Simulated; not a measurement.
# CsGdHgSe$_{3}$: geometry relaxation (part 1 of 4)

- system: CsGdHgSe$_{3}$ (disordered cell, 18 atoms in the cell)
- method: DFT PBE, scalar-relativistic, plane waves, PAW, spin-polarised

The structure derives from an entry of the Crystallography Open Database. It belongs to a series of runs on one base structure; here: the quenched cell relaxed, volume free. Figures and captions count atoms from 1; the log counts them from 0 in places.

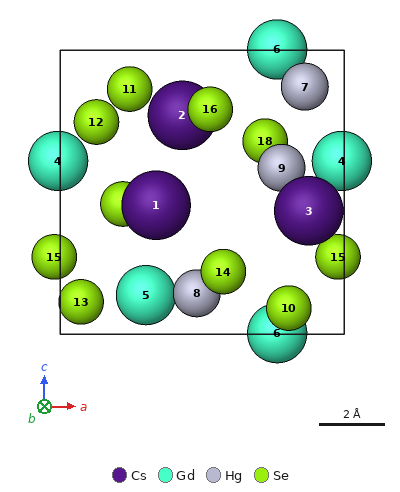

*The structure as given in the input (spheres-only view of the cell of the calculation, along the b axis; atoms are numbered from 1 in the order of the input). An atom can appear more than once, as a periodic image.*

The input
```yaml
crystal:
  lattice:
    - [8.8299986578, 0.0, 0.0]
    - [0.0, 8.8299986578, 0.0]
    - [0.0, 0.0, 8.8299986578]
  atoms:
    - { symbol: Cs, position: [0.3371741591, 0.314575491, 0.4543256768] }
    - { symbol: Cs, position: [0.4298912612, 0.672437646, 0.771096474] }
    - { symbol: Cs, position: [0.8751981545, 0.1181240568, 0.4349598377] }
    - { symbol: Gd, position: [0.991863994, 0.7169396892, 0.6105021891], spin: 7.58 }
    - { symbol: Gd, position: [0.3012995488, 0.8951886973, 0.1375430847], spin: 7.58 }
    - { symbol: Gd, position: [0.7639282412, 0.9329679391, 0.0034245818], spin: 7.58 }
    - { symbol: Hg, position: [0.8611989965, 0.2429127106, 0.8723251645] }
    - { symbol: Hg, position: [0.4803126313, 0.5540551084, 0.1439403297] }
    - { symbol: Hg, position: [0.7792263122, 0.4289537651, 0.5864365066] }
    - { symbol: Se, position: [0.8049375744, 0.5966923712, 0.091760439] }
    - { symbol: Se, position: [0.2439485241, 0.0558355772, 0.8638050227] }
    - { symbol: Se, position: [0.126932043, 0.4844299055, 0.7476632341] }
    - { symbol: Se, position: [0.072821081, 0.0856784204, 0.1137348931] }
    - { symbol: Se, position: [0.5742668427, 0.0430360351, 0.2205086135] }
    - { symbol: Se, position: [0.9783090575, 0.734982345, 0.2723105395] }
    - { symbol: Se, position: [0.5278807905, 0.0456743357, 0.7923649034] }
    - { symbol: Se, position: [0.2201547265, 0.8752623912, 0.4587335497] }
    - { symbol: Se, position: [0.7215733019, 0.8472496, 0.6803407968] }
basis:
  ecutwfc: 420
kpoints:
  mp_grid: { grid: [1, 1, 1] }
hamiltonian:
  xc: pbe
scf:
  occupations: { method: gaussian, width: 0.05 }
  lower_state_search: "off"
output:
  forces: true
  stress: true
  eigenvalues: true
  populations: true
  hubbard: { sites: [{ species: Gd, l: f }] }
magnetization:
  spin_polarized: true
relax:
  adjacent_minimum: "off"
  f_tol: 0.05
  max_steps: 45
  cell: { stress_tol: 0.3, fix: [shape] }
```

Hardware: 8 threads of Arm Neoverse V2, 24 GiB of memory available, shared host.

Command:
```bash
dft run input.yaml --threads 8 --pin off --max-ram 14336MiB --backend cpu --events-out ev --progress --plain --runs-dir out
```

The program's output
```
Gd: projections on atomic orbitals take those of the free atom [Kr 4d10] 4f7 5s2 5p6 5d1 6s2, of charge +0.00 (hamiltonian.pseudopotentials.projection_atoms); the dataset's partial waves leave at most 2.5e-4 of an orbital's norm unspanned inside its sphere
Engine: dft, aarch64-unknown-linux-gnu
Pseudopotentials: kind: paw
Pseudopotential: Cs, paw, valence charge 9, recommended cutoff 420 eV (normal), Cs.paw
Pseudopotential: Gd, paw, valence charge 18, recommended cutoff 420 eV (normal), Gd.paw
Pseudopotential: Hg, paw, valence charge 20, recommended cutoff 420 eV (normal), Hg.paw
Pseudopotential: Se, paw, valence charge 16, recommended cutoff 420 eV (normal), Se.paw
Functional definition: PBE
  parameter kappa = 0.804
  parameter beta = 0.06672455060314922
  exchange = pbe_x(kappa = kappa, mu = beta*pi^2/3)
  correlation = pbe_c(beta = beta)
Crystal: 18 atoms, lattice volume = 688.465 Å³
Basis set: ecut = 420 eV, 13397 PW (Γ), exchange–correlation on 120×120×120 points (8 copies of the dense FFT grid, shifted against one another)
Bands: 185, of which v1, the nominal top of the filled ones, is band 143 counted from 1 (142 counted from 0)
Symmetry: 1 space group operations
Space group: P1 (ITA 1), of the structure as read, at distance tolerance 8.8e-5 Å
Magnetic group: BNS 1.1 (UNI 1), of the structure as read, at distance tolerance 8.8e-5 Å
k-points: 1
Non-local potential: Cs, projectors of the file, l = 0: 3, l = 1: 2, l = 2: 2, l = 3: 2
Non-local potential: Gd, projectors of the file, l = 0: 3, l = 1: 2, l = 2: 2, l = 3: 3
Non-local potential: Hg, projectors of the file, l = 0: 3, l = 1: 2, l = 2: 2, l = 3: 1
Non-local potential: Se, projectors of the file, l = 0: 2, l = 1: 2, l = 2: 3, l = 3: 1
PAW form: soft (Blöchl's): semilocal exchange-correlation on the pseudo side does not see the compensation charge
PAW one-centre angular grid: Cs, 194 points (default); XC on 64 Gauss nodes
PAW one-centre angular grid: Gd, 590 points (default); XC on 64 Gauss nodes
PAW one-centre angular grid: Hg, 590 points (default); XC on 64 Gauss nodes
PAW one-centre angular grid: Se, 590 points (default); XC on 64 Gauss nodes
Initial density: superposition of atomic densities (chi_scale 0.1, normalization cell, long waves kept (reshape's long-wave potential 0.10 eV rms))
Starting moments: Σ|m| = 22.74 μB on 3 of 18 sites
Initial wavefunctions: pseudopotential atomic-orbital guess
Functional: x = pbe(κ = 0.804, μ = 0.2195149727645171), c = pbe(β = 0.06672455060314922)
SCF iter   1: F=—  HF=-135777.473902 eV  |F-HF|=—  |Δ(HF+E_count)|=         —  Δρ=3.27e-1 (↑1.04e-1 ↓3.27e-1)  dr2=1.85e3  dr2_m=9.26e1  M=2.136 μB ∫|m|=3.605 μB  β_m=0.02  ethr=3.10e-3  ⟨swp⟩=6.0  Hψ=1309  notcnv=0  defer=12
Mixer restart at iter 1: flushing history
preconditioner: auto → none  [metal: Δε(μ)=0.023 eV  Ē_g=8.635 eV  σ=0.050 eV  W_gap=0.26  n_scr=146 (ndim 8)  ℏωp=16.8 eV  f_vac=0.152  D(μ)=28.23/eV (n_scr^D=250)  sad-step TF]
SCF iter   2: F=—  HF=-135735.083747 eV  |F-HF|=—  |Δ(HF+E_count)|=    4.24e1  Δρ=3.10e-1 (↑9.80e-2 ↓3.10e-1)  dr2=1.68e3  dr2_m=8.49e1  M=1.999 μB ∫|m|=3.221 μB  β_m=0.03  ethr=3.10e-3  ⟨swp⟩=3.0  Hψ=626  notcnv=0  defer=57
Mixer restart at iter 2: flushing history
preconditioner: auto → Resta (q_TF=auto, 2.355 Å⁻¹)  ε∞=5.3  [insulator: Δε(μ)=0.178 eV  Ē_g=8.148 eV  σ=0.050 eV  W_gap=0.50  n_scr=146 (ndim 8)  ℏωp=16.8 eV  f_vac=0.151  D(μ)=24.44/eV (n_scr^D=178)  ε∞_Penn≈5.3]
spin=Collinear: Resta preconditioning applied to the charge; magnetization (m = ρ↑ − ρ↓) channel mixes plain (no charge-response kernel on spin).
SCF iter   3: F=—  HF=-135696.536834 eV  |F-HF|=—  |Δ(HF+E_count)|=    3.85e1  Δρ=1.72e-1 (↑8.62e-2 ↓1.72e-1)  dr2=6.20e2  dr2_m=4.07e1  M=13.001 μB ∫|m|=14.596 μB  β_m=0.03  ethr=3.10e-3  ⟨swp⟩=3.5  Hψ=644  notcnv=0  defer=57
Mixer restart at iter 3: flushing history
SCF iter   4: F=—  HF=-135691.500974 eV  |F-HF|=—  |Δ(HF+E_count)|=    5.04e0  Δρ=9.48e-2 (↑8.02e-2 ↓9.48e-2)  dr2=2.14e2  dr2_m=2.53e1  M=17.000 μB ∫|m|=18.259 μB  β_m=0.02  ethr=3.10e-3  ⟨swp⟩=4.0  Hψ=631  notcnv=0  defer=63
Mixer restart at iter 4: flushing history
SCF iter   5: F=—  HF=-135689.209131 eV  |F-HF|=—  |Δ(HF+E_count)|=    2.29e0  Δρ=9.77e-2 (↑7.66e-2 ↓9.77e-2)  dr2=4.50e1  dr2_m=4.45e1  M=21.000 μB ∫|m|=22.610 μB  β_m=0.11  ethr=3.10e-3  ⟨swp⟩=3.0  Hψ=406  notcnv=0  defer=52
Mixer restart at iter 5: flushing history
SCF iter   6: F=—  HF=-135687.840672 eV  |F-HF|=—  |Δ(HF+E_count)|=    1.37e0  Δρ=9.12e-2 (↑6.95e-2 ↓9.12e-2)  dr2=3.52e1  dr2_m=3.82e1  M=21.000 μB ∫|m|=22.669 μB  β_m=0.21  ethr=3.10e-3  ⟨swp⟩=1.5  Hψ=447  notcnv=0  defer=52
Mixer restart at iter 6: flushing history
SCF iter   7: F=—  HF=-135685.353877 eV  |F-HF|=—  |Δ(HF+E_count)|=    2.49e0  Δρ=7.39e-2 (↑5.62e-2 ↓7.39e-2)  dr2=2.87e1  dr2_m=2.46e1  M=21.000 μB ∫|m|=22.244 μB  β_m=0.28  ethr=3.10e-3  ⟨swp⟩=2.0  Hψ=381  notcnv=0  defer=52
Mixer restart at iter 7: flushing history
SCF iter   8: F=—  HF=-135682.626686 eV  |F-HF|=—  |Δ(HF+E_count)|=    2.73e0  Δρ=5.56e-2 (↑4.23e-2 ↓5.56e-2)  dr2=2.26e1  dr2_m=1.35e1  M=20.999 μB ∫|m|=21.871 μB  β_m=0.43  ethr=3.10e-3  ⟨swp⟩=3.0  Hψ=484  notcnv=0  defer=50
Mixer restart at iter 8: flushing history
SCF iter   9: F=—  HF=-135679.702266 eV  |F-HF|=—  |Δ(HF+E_count)|=    2.92e0  Δρ=3.75e-2 (↑2.64e-2 ↓3.75e-2)  dr2=1.47e1  dr2_m=5.27e0  M=21.000 μB ∫|m|=21.599 μB  β_m=1.00  ethr=3.10e-3  ⟨swp⟩=2.0  Hψ=527  notcnv=0  defer=50
SCF iter  10: F=—  HF=-135676.554588 eV  |F-HF|=—  |Δ(HF+E_count)|=    3.15e0  Δρ=2.39e-2 (↑6.99e-3 ↓2.39e-2)  dr2=8.13e0  dr2_m=7.73e-1  M=20.543 μB ∫|m|=20.786 μB  β_m=0.30  ethr=3.10e-3  ⟨swp⟩=3.5  Hψ=813  notcnv=0  defer=56
Mixer restart at iter 10: flushing history
spin-set hold released at iteration 10 (site moments contracting): the magnetisation degrees of freedom join the quasi-Newton model from the next iteration; the mixer history was flushed
SCF iter  11: F=—  HF=-135681.910886 eV  |F-HF|=—  |Δ(HF+E_count)|=    5.36e0  Δρ=1.80e-2 (↑6.83e-3 ↓1.80e-2)  dr2=4.63e0  dr2_m=3.35e-1  M=21.000 μB ∫|m|=21.388 μB  β_m=0.44  ethr=2.85e-3  ⟨swp⟩=5.0  Hψ=819  notcnv=0  defer=51
SCF iter  12: F=—  HF=-135683.997591 eV  |F-HF|=—  |Δ(HF+E_count)|=    2.09e0  Δρ=2.49e-2 (↑5.89e-3 ↓2.49e-2)  dr2=8.77e0  dr2_m=6.53e-1  M=20.558 μB ∫|m|=20.809 μB  β_m=0.48  ethr=1.62e-3  ⟨swp⟩=4.5  Hψ=912  notcnv=0  defer=58
SCF iter  13: F=—  HF=-135685.417253 eV  |F-HF|=—  |Δ(HF+E_count)|=    1.42e0  Δρ=1.25e-2 (↑1.46e-3 ↓1.25e-2)  dr2=1.58e0  dr2_m=2.56e-1  M=21.000 μB ∫|m|=21.408 μB  β_m=0.46  ethr=1.62e-3  ⟨swp⟩=6.0  Hψ=839  notcnv=0  defer=53
SCF iter  14: F=—  HF=-135685.295145 eV  |F-HF|=—  |Δ(HF+E_count)|=   1.22e-1  Δρ=1.03e-2 (↑1.03e-3 ↓1.03e-2)  dr2=1.01e0  dr2_m=1.75e-1  M=21.000 μB ∫|m|=21.429 μB  β_m=0.72  ethr=5.53e-4  ⟨swp⟩=5.0  Hψ=550  notcnv=0  defer=53
SCF iter  15: F=—  HF=-135685.220341 eV  |F-HF|=—  |Δ(HF+E_count)|=   7.48e-2  Δρ=7.18e-3 (↑1.32e-3 ↓7.18e-3)  dr2=6.60e-1  dr2_m=5.70e-2  M=21.000 μB ∫|m|=21.331 μB  β_m=0.66  ethr=3.55e-4  ⟨swp⟩=5.5  Hψ=564  notcnv=0  defer=51
SCF iter  16: F=—  HF=-135685.143983 eV  |F-HF|=—  |Δ(HF+E_count)|=   7.64e-2  Δρ=4.41e-3 (↑8.29e-4 ↓4.41e-3)  dr2=2.30e-1  dr2_m=2.39e-2  M=21.000 μB ∫|m|=21.461 μB  β_m=0.51  ethr=2.32e-4  ⟨swp⟩=4.0  Hψ=631  notcnv=0  defer=51
SCF iter  17: F=—  HF=-135685.100050 eV  |F-HF|=—  |Δ(HF+E_count)|=   4.39e-2  Δρ=2.32e-3 (↑2.81e-4 ↓2.32e-3)  dr2=5.33e-2  dr2_m=7.77e-3  M=21.000 μB ∫|m|=21.389 μB  β_m=0.76  ethr=8.07e-5  ⟨swp⟩=3.0  Hψ=578  notcnv=0  defer=51
SCF iter  18: F=—  HF=-135685.094569 eV  |F-HF|=—  |Δ(HF+E_count)|=   5.48e-3  Δρ=1.76e-3 (↑1.86e-4 ↓1.76e-3)  dr2=2.82e-2  dr2_m=5.44e-3  M=21.000 μB ∫|m|=21.349 μB  β_m=0.70  ethr=1.87e-5  ⟨swp⟩=3.5  Hψ=548  notcnv=0  defer=51
SCF iter  19: F=—  HF=-135685.091177 eV  |F-HF|=—  |Δ(HF+E_count)|=   3.39e-3  Δρ=5.26e-4 (↑6.49e-5 ↓5.26e-4)  dr2=2.59e-3  dr2_m=4.26e-4  M=21.000 μB ∫|m|=21.363 μB  β_m=0.78  ethr=9.89e-6  ⟨swp⟩=2.5  Hψ=543  notcnv=0  defer=51
SCF iter  20: F=—  HF=-135685.090888 eV  |F-HF|=—  |Δ(HF+E_count)|=   2.88e-4  Δρ=1.32e-4 (↑3.45e-5 ↓1.32e-4)  dr2=2.02e-4  dr2_m=3.14e-5  M=21.000 μB ∫|m|=21.367 μB  β_m=0.84  ethr=9.09e-7  ⟨swp⟩=2.0  Hψ=521  notcnv=0  defer=51
SCF iter  21: F=—  HF=-135685.090858 eV  |F-HF|=—  |Δ(HF+E_count)|=   3.00e-5  Δρ=7.83e-5 (↑1.36e-5 ↓7.83e-5)  dr2=7.38e-5  dr2_m=8.64e-6  M=21.000 μB ∫|m|=21.368 μB  β_m=0.79  ethr=7.08e-8  ⟨swp⟩=2.0  Hψ=500  notcnv=0  defer=51
SCF iter  22: F=—  HF=-135685.090755 eV  |F-HF|=—  |Δ(HF+E_count)|=   1.03e-4  Δρ=1.60e-5 (↑6.64e-6 ↓1.60e-5)  dr2=5.61e-6  dr2_m=2.93e-7  M=21.000 μB ∫|m|=21.369 μB  β_m=0.85  ethr=2.59e-8  ⟨swp⟩=2.0  Hψ=527  notcnv=0  defer=51
SCF iter  23: F=—  HF=-135685.090757 eV  |F-HF|=—  |Δ(HF+E_count)|=   2.15e-6  Δρ=7.68e-6 (↑4.03e-6 ↓7.68e-6)  dr2=1.46e-6  dr2_m=5.32e-8  M=21.000 μB ∫|m|=21.369 μB  β_m=0.83  ethr=1.97e-9  ⟨swp⟩=2.0  Hψ=530  notcnv=0  defer=51
SCF iter  24: F=—  HF=-135685.090757 eV  |F-HF|=—  |Δ(HF+E_count)|=   3.13e-7  Δρ=4.01e-6 (↑1.87e-6 ↓4.01e-6)  dr2=3.75e-7  dr2_m=1.03e-8  M=21.000 μB ∫|m|=21.369 μB  β_m=0.74  ethr=5.11e-10  ⟨swp⟩=2.0  Hψ=530  notcnv=0  defer=51
SCF iter  25: F=-135685.090757 eV  HF=-135685.090757 eV  |F-HF|=4.64e-8  |Δ(HF+E_count)|=   2.09e-8  Δρ=1.72e-6 (↑7.64e-7 ↓1.72e-6)  dr2=6.91e-8  dr2_m=2.83e-9  M=21.000 μB ∫|m|=21.369 μB  ethr=3.51e-11  ⟨swp⟩=12.5  Hψ=2072  notcnv=0
SCF 1 converged in 25 iterations: F = -135685.090757 eV  dr2 = 6.91e-8
  greatest PAW one-centre occupation: 1.000 electrons in one spin orbital (limit 2), on the Hg atom at site 6 (counted from 0), in its partial waves of l = 0
relax step   1: F+E_penalty+E_count = -135685.09075735 eV  Δ(F+E_penalty+E_count) = +0.000e0 eV  max|allowed force component| = 8.600e-1 eV/Å  Δτ_max = 0.0000 Å  P = +0.804 GPa  Ω = 688.465 Å³  fix = [alpha, beta, gamma, b/a, c/a]  reactions: b/a +0.165, c/a -0.494 GPa; alpha -0.644, beta +0.253, gamma +0.159 GPa/rad  (25 SCF iters, dr2 threshold 1.00e-7 eV, accepted)
Crystal: 18 atoms, lattice volume = 703.464 Å³
Basis set: ecut = 420 eV, 13613 PW (Γ), exchange–correlation on 120×120×120 points (8 copies of the dense FFT grid, shifted against one another)
Initial density: handed on by an earlier stage of this run
Starting moments: Σ|m| = 22.74 μB on 3 of 18 sites; this step starts from the density that it was given
Initial wavefunctions: those handed on with the density
iter 1 solved again at ethr=6.48e-4 eV; its pass at ethr=3.10e-3 eV (dr2=1.85e0 eV) is discarded
SCF iter   1: F=—  HF=-135681.941510 eV  |F-HF|=—  |Δ(HF+E_count)|=         —  Δρ=4.47e-2 (↑4.14e-2 ↓4.47e-2)  dr2=1.87e0  dr2_m=1.16e1  M=21.000 μB ∫|m|=21.377 μB  β_m=0.30  ethr=6.48e-4  ⟨swp⟩=3.0  Hψ=1578  notcnv=0
preconditioner: auto → Resta (q_TF=auto, 2.347 Å⁻¹)  ε∞=5.0  [insulator: Δε(μ)=0.880 eV  Ē_g=8.275 eV  σ=0.050 eV  W_gap=1.00  n_scr=170 (ndim 8)  ℏωp=16.6 eV  f_vac=0.213  D(μ)=0.00/eV (n_scr^D=0)  ε∞_Penn≈5.0]
spin=Collinear: Resta preconditioning applied to the charge; magnetization (m = ρ↑ − ρ↓) channel mixes plain (no charge-response kernel on spin).
SCF iter   2: F=—  HF=-135683.901041 eV  |F-HF|=—  |Δ(HF+E_count)|=    1.96e0  Δρ=3.23e-2 (↑2.97e-2 ↓3.23e-2)  dr2=7.08e-1  dr2_m=6.07e0  M=21.000 μB ∫|m|=21.330 μB  β_m=0.65  ethr=6.48e-4  ⟨swp⟩=3.0  Hψ=681  notcnv=0
SCF iter   3: F=—  HF=-135686.286603 eV  |F-HF|=—  |Δ(HF+E_count)|=    2.39e0  Δρ=4.95e-3 (↑2.41e-3 ↓4.95e-3)  dr2=3.86e-1  dr2_m=2.70e-2  M=21.000 μB ∫|m|=21.456 μB  β_m=0.54  ethr=2.48e-4  ⟨swp⟩=5.0  Hψ=1065  notcnv=0
SCF iter   4: F=—  HF=-135686.171478 eV  |F-HF|=—  |Δ(HF+E_count)|=   1.15e-1  Δρ=1.17e-3 (↑8.26e-4 ↓1.17e-3)  dr2=2.42e-2  dr2_m=2.70e-3  M=21.000 μB ∫|m|=21.304 μB  β_m=0.55  ethr=1.35e-4  ⟨swp⟩=3.0  Hψ=656  notcnv=0  defer=55
SCF iter   5: F=—  HF=-135686.169300 eV  |F-HF|=—  |Δ(HF+E_count)|=   2.18e-3  Δρ=6.48e-4 (↑2.98e-4 ↓6.48e-4)  dr2=6.44e-3  dr2_m=5.95e-4  M=21.000 μB ∫|m|=21.335 μB  β_m=0.56  ethr=8.49e-6  ⟨swp⟩=2.5  Hψ=529  notcnv=0  defer=55
SCF iter   6: F=—  HF=-135686.168858 eV  |F-HF|=—  |Δ(HF+E_count)|=   4.41e-4  Δρ=3.47e-4 (↑1.62e-4 ↓3.47e-4)  dr2=2.31e-3  dr2_m=1.15e-4  M=21.000 μB ∫|m|=21.334 μB  β_m=0.52  ethr=2.26e-6  ⟨swp⟩=2.0  Hψ=547  notcnv=0  defer=55
SCF iter   7: F=—  HF=-135686.168604 eV  |F-HF|=—  |Δ(HF+E_count)|=   2.55e-4  Δρ=7.25e-5 (↑6.82e-5 ↓7.25e-5)  dr2=2.50e-4  dr2_m=5.66e-6  M=21.000 μB ∫|m|=21.333 μB  β_m=0.55  ethr=8.09e-7  ⟨swp⟩=2.0  Hψ=503  notcnv=0  defer=55
SCF iter   8: F=—  HF=-135686.168657 eV  |F-HF|=—  |Δ(HF+E_count)|=   5.35e-5  Δρ=4.04e-5 (↑3.47e-5 ↓4.04e-5)  dr2=8.86e-5  dr2_m=1.38e-6  M=21.000 μB ∫|m|=21.332 μB  β_m=0.78  ethr=8.75e-8  ⟨swp⟩=2.0  Hψ=558  notcnv=0  defer=55
SCF iter   9: F=—  HF=-135686.168725 eV  |F-HF|=—  |Δ(HF+E_count)|=   6.79e-5  Δρ=5.14e-5 (↑2.33e-5 ↓5.14e-5)  dr2=6.23e-5  dr2_m=1.73e-6  M=21.000 μB ∫|m|=21.332 μB  β_m=0.64  ethr=3.11e-8  ⟨swp⟩=2.0  Hψ=508  notcnv=0  defer=55
SCF iter  10: F=—  HF=-135686.168726 eV  |F-HF|=—  |Δ(HF+E_count)|=   8.77e-7  Δρ=2.64e-5 (↑1.25e-5 ↓2.64e-5)  dr2=1.72e-5  dr2_m=4.33e-7  M=21.000 μB ∫|m|=21.333 μB  β_m=0.55  ethr=2.18e-8  ⟨swp⟩=2.0  Hψ=481  notcnv=0  defer=55
SCF iter  11: F=-135686.168728 eV  HF=-135686.168727 eV  |F-HF|=1.23e-6  |Δ(HF+E_count)|=   8.46e-7  Δρ=6.12e-6 (↑4.40e-6 ↓6.12e-6)  dr2=1.44e-6  dr2_m=4.78e-8  M=21.000 μB ∫|m|=21.332 μB  ethr=6.32e-10  ⟨swp⟩=10.0  Hψ=2024  notcnv=0
SCF 2 converged in 11 iterations: F = -135686.168728 eV  dr2 = 1.44e-6
[... from here on the iterations of each SCF are left out, up to the last one ...]
```

The PBE cell relaxation behind this (18 atoms in its input) took 3.5 min (wall time) on 8 threads of Arm Neoverse V2. The machine was shared, and the program was a development build.
